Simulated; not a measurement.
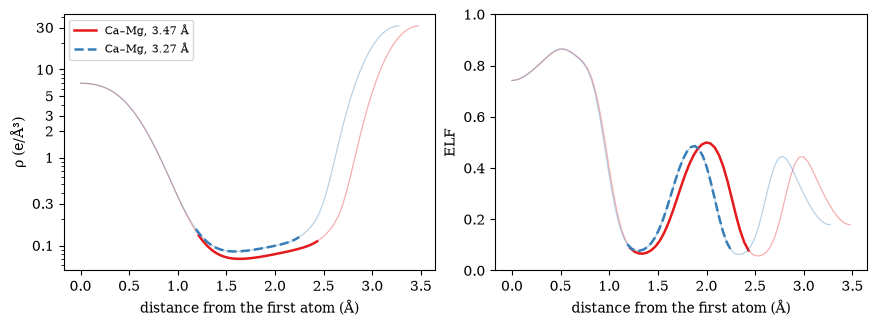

Figure. CaMg. Valence pseudo-density and electron localisation function along straight lines between neighbouring atoms. Thin, pale parts lie inside the atomic spheres.

Space group P4mm; a structure from a database of computed crystals, not necessarily the ambient phase; changed on purpose from its base cell (mode 4 frozen in at -0.109 Å, equal normal strain along x, y and z +0.0083); not relaxed (largest force 0.4 eV/Å).

Method: DFT LDA, scalar-relativistic, plane waves, PAW.

In a PAW calculation such maps are meaningful between the atoms, not at the nuclei.

What can be read from the curves?

Answer. Ca–Mg (3.47 Å): ρ is about 0.07 e/Å³ halfway; the ELF is about 0.35 at the midpoint; no localised pair shows between them.
Ca–Mg (3.27 Å): ρ is about 0.09 e/Å³ halfway; the ELF is about 0.30 at the midpoint; no shared electron pair shows on this line.

The LDA single point behind this (2 atoms in its input) needed 6.3 s (wall time) on one thread of AMD EPYC 9R45 (Zen 5), with a peak memory of 0.56 GiB. The host was shared with other jobs. The program was a development build.
